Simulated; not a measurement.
## Single-point calculation, with input and output: C$_{2}$H$_{8}$Si

The run: single-point calculation of C$_{2}$H$_{8}$Si. Method and program: RKS BLYP-D4/def2-TZVPP.

The geometry comes from this level: PBE0-D4/def2-TZVP.

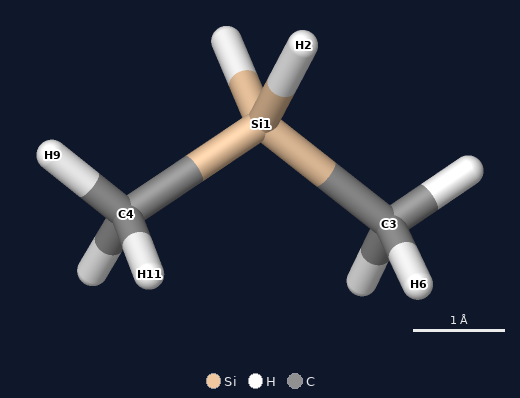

**Figure 1.** The input geometry (stick view, seen at a tilt; atoms are numbered from 1 in the order of the input).

### Key numbers

| quantity | value |
| --- | --- |
| outcome | converged |
| total energy | −10082.4993 eV |
| mean-field energy | −10082.1135 eV |
| dispersion energy | −0.3858 eV |
| SCF solution under orbital rotations | stable |
| hardware | 8 threads of Intel Xeon, 31 GiB of memory available, shared host |
| peak memory | 0.66 GiB |

### The input
```yaml
crystal:
  periodic: [false, false, false]
  atoms:
    - {symbol: Si, position_ang: [0.748414, -0.290743, -0.813914]}
    - {symbol: H, position_ang: [1.707524, 0.343622, 0.135586]}
    - {symbol: C, position_ang: [-0.189887, -1.652714, 0.062756]}
    - {symbol: C, position_ang: [-0.411639, 1.011736, -1.493437]}
    - {symbol: H, position_ang: [1.548055, -0.875309, -1.928746]}
    - {symbol: H, position_ang: [-0.770086, -1.251029, 0.897352]}
    - {symbol: H, position_ang: [0.493003, -2.407236, 0.459764]}
    - {symbol: H, position_ang: [-0.882162, -2.151003, -0.620585]}
    - {symbol: H, position_ang: [0.142462, 1.805101, -2.000199]}
    - {symbol: H, position_ang: [-1.108847, 0.575131, -2.213001]}
    - {symbol: H, position_ang: [-0.996668, 1.468846, -0.691364]}
basis:
  gaussian: {orbitals: def2-TZVPP}
hamiltonian: {xc: {name: BLYP}, dispersion: d4}
```

Command:
```bash
dft run in.yaml --threads 8 --pin off --events-out ev --progress --plain --max-ram 19148MiB
```

### Output
```
Functional definition: BLYP
  name "BLYP"
  cite "Becke, Phys. Rev. A 38, 3098 (1988) doi:10.1103/PhysRevA.38.3098"
  cite "Lee, Yang & Parr, Phys. Rev. B 37, 785 (1988) doi:10.1103/PhysRevB.37.785"
  parameter beta = 0.0042
  parameter a = 0.04918
  parameter b = 0.132
  parameter c = 0.2533
  parameter d = 0.349
  exchange = b88_x(beta = beta)
  correlation = lyp_c(a = a, b = b, c = c, d = d)
1120 factors; their error is unknown
mean field evaluation 1: about -10065.0563 eV, gradient 8.7e1 eV
mean field evaluation 2: about -10039.6012 eV, gradient 1.2e2 eV
mean field evaluation 4: about -10082.0630 eV, gradient 5.6e0 eV
mean field evaluation 8: about -10082.1457 eV, gradient 8.0e-2 eV
mean field evaluation 16: about -10082.1131 eV, gradient 5.5e-5 eV
mean field -10082.11313192 eV, -370.5108236963 hartree, gradient 5.5e-5 eV, S^2 0.000000; 0 other end points of the search recorded, 0 dependent functions left out
reference -10082.11351368 eV, -370.5108377258 hartree; 17, 17 occupied and 199, 199 virtual orbitals, 1120 factors
Total energy: -10082.49934139 eV, -370.5250166326 hartree
```

Cost: the BLYP-D4/def2-TZVPP run behind this (11 atoms in its input) took 0.45 s of wall time on 8 threads of Intel Xeon 6975P-C. The machine was shared with other jobs. The program was a development build.
